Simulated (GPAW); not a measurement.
MgO (P6_3mc), O K edge of atom 3, with 3 Mg at 1.97 Å and 1 Mg at 1.99 Å (tetrahedral, site symmetry 3m). Method: GPAW, LDA, full core hole (charged cell), 12-atom cell with 5.7 Å between holes, 5×5×5 k points, dipole transitions, Gaussian full width 0.9 eV up to 4 eV, rising linearly to 3.5 eV at 25 eV.

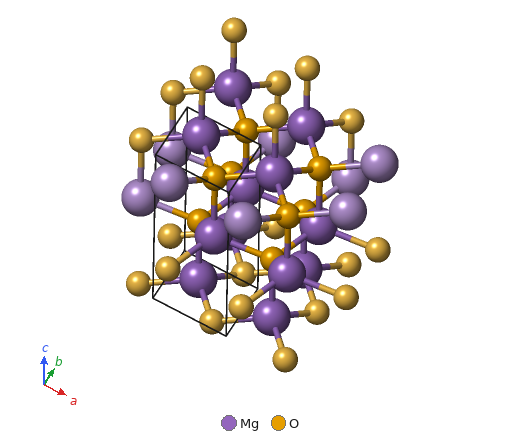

The structure (magnesium purple, oxygen orange). 2×2×1 cells are drawn. Some periodic images of atoms are drawn too.

```xyz
4
Lattice="3.3078 0.0000 0.0000 -1.6539 2.8646 0.0000 0.0000 0.0000 4.9829" Properties=species:S:1:pos:R:3 pbc="T T T"
Mg    1.6539    0.9549    2.5022
Mg    0.0000    1.9098    0.0108
O     1.6539    0.9549    4.4968
O     0.0000    1.9098    2.0053
```

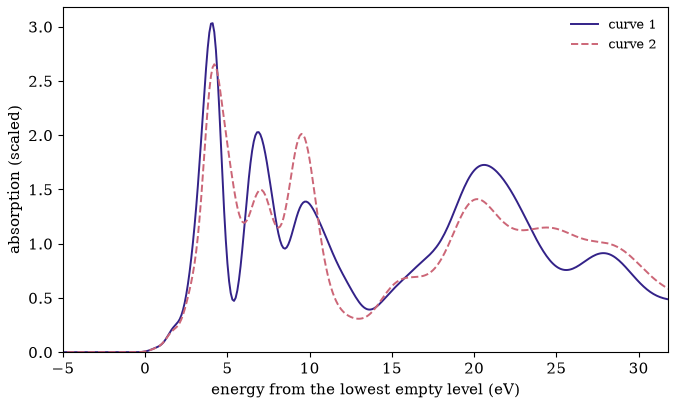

Energy from the lowest empty level; a common scale on which the isotropic spectrum has a mean of 1 over the first 20 eV.

Q: The curves are for the electric vector along different Cartesian axes of the cell as given, averaged over the symmetry-equivalent atoms. Which is which?

Curve 1: along x (⊥ c) (the other in-plane axis gives the same curve within 3 %), main maxima 4.1 eV (3.03), 6.9 eV (2.03) and 20.6 eV (1.73). Curve 2: along z (c), main maxima 4.2 eV (2.65), 7.0 eV (1.50) and 9.5 eV (2.01). A K edge sees empty p states on the absorber. Each direction probes the empty orbitals that point along it. The holes are only 5.7 Å apart, so the shape is probably not converged with cell size; no larger cell was run here. The mesh is coarse (0.27 Å⁻¹ between points), so small maxima may be mesh ripples.

Measured cost of the runs behind these results (GPAW, LDA, MgO, cutoff 500 eV), all on 4 MPI ranks of AMD EPYC 9B14 (Zen 4), shared host:

| run | atoms | k-mesh | spectrum's k-mesh | empty bands | core hole | wall time |
| --- | --- | --- | --- | --- | --- | --- |
| SCF | 4 | 9×9×5 | – | – | – | 11 s |
| core-level spectrum | 12 | 4×4×4 | 5×5×5 | 87 | FCH | 1.7 min |

[Banner, clock and machine lines of the logs are left out without a mark of their own.]

[Logs are printed without paths, hosts, clocks, repeated set-up lines and the standing remarks that a program may print on its own settings, such as how far it seeks lower states.]

[Hosts, paths, dates, database ids (printed as entryN), source tags and the programs' standing remarks are cut or masked in the printed files.]

[Lists of maxima count a maximum above −3 eV only where it reaches 4 % of the highest in the window and stands out from its surroundings by 2 % of it (1.5 % where it reaches 55 %); shoulders and weaker maxima are passed over, and of the rest the first, up to two pre-edge ones and the few strongest are named.]
